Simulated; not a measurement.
# Phonons of Si

Si, tetragonal, space group I4₁/amd (No. 141), a = 4.759 Å and c = 2.618 Å. The plot shows phonons computed with LDA by linear response on a 4 × 4 × 4 mesh of wavevectors, at the computed lattice constants. The density of states is smoothed a little.

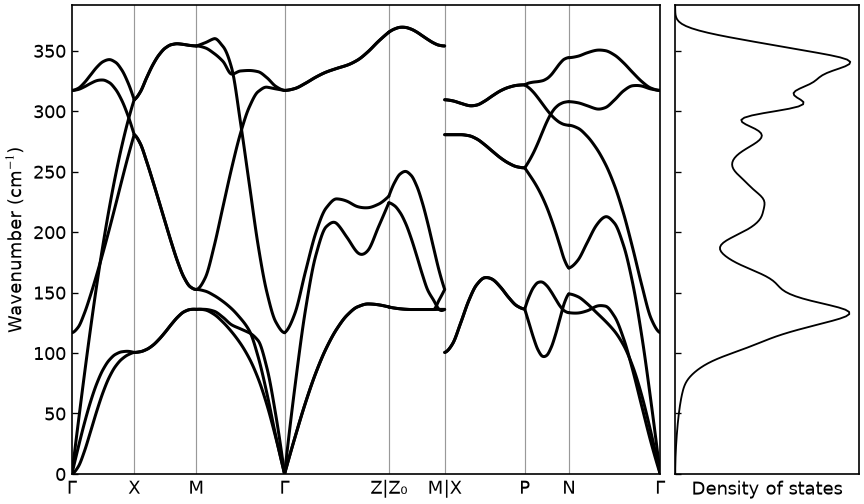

**How many atoms does the primitive cell hold, judging by the number of branches?** Two: there are 6 branches, three for each atom.

**What is the highest frequency on the path, in cm⁻¹ and in THz?** 369 cm⁻¹, which is 11.07 THz.

**Which of the acoustic branches coincide along a line from Γ?** Along Γ–Z, for example, the two lowest branches coincide: they are the transverse acoustic pair, which reaches 138 cm⁻¹ at Z.

Si normally takes another structure (Fd3̄m).

The underlying crystal structure is not the ambient form of Si, or its cell was measured under non-ambient conditions.

The run (DFPT phonons, LDA, Si, 2 atoms, k-mesh 16×16×16, cutoff 420 eV, q-mesh 4×4×4) took 4.4 min on 4 threads of Arm Neoverse V1, shared host.
